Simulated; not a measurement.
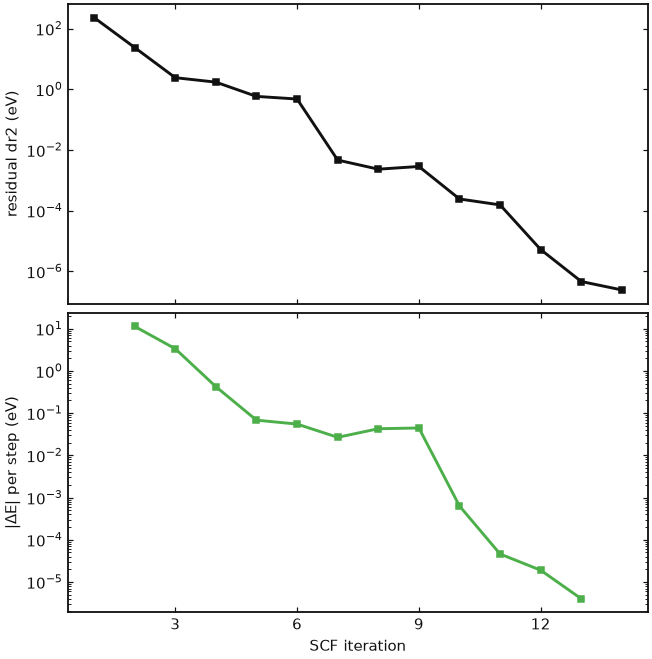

The plot shows the SCF iterations of a calculation: density residual dr2, step-to-step change of the Harris–Foulkes energy. Energy differences below 3 × 10⁻⁶ eV aren't drawn.

Program: an electronic-structure code.

```
crystal:
  lattice:
    - [-1.6732705014, 1.6732705014, 4.3383640813]
    - [1.6732705014, -1.6732705014, 4.3383640813]
    - [1.6732705014, 1.6732705014, -4.3383640813]
  atoms:
    - { symbol: Mn, position: [0.0, 0.0, 0.0], spin: 4.22, spin_axis: [1.0, 0.0, 0.0] }
    - { symbol: Au, position: [0.3395186275, 0.3395186275, 0.0] }
    - { symbol: Au, position: [0.6604813725, 0.6604813725, 0.0] }
basis:
  ecutwfc: 420
  ecutrho_ratio: 4
kpoints:
  mp_grid: { grid: [14, 14, 14] }
hamiltonian:
  xc: pbe
scf:
  occupations: { method: gaussian, width: 0.05 }
output:
  forces: true
  stress: false
  eigenvalues: true
  populations: true
magnetization:
  noncollinear: true
  spin_orbit: false
  spin_spiral: { q: [0.0, 0.0, 0.25] }
```

Run as:
```bash
dft run input.yaml --threads 4 --pin off --max-ram 9216MiB --backend cpu --events-out ev --progress --plain --runs-dir out
```

Q: How did this run end?

A: It was still iterating, at step 14, when the time limit ended it. The residual is still falling at the last step (down to 2.4 × 10⁻⁷). The program keeps the magnetisation out of the quasi-Newton mixer until iteration 7 and then restarts the mixer with it.

The PBE single point behind this (3 atoms in its input) was stopped at its time limit after 3.3 min of wall time on 4 threads of AMD EPYC 7R43 (Zen 3), with a peak memory of 2.1 GiB. The host was shared, so the time is rough. The program was a development build.
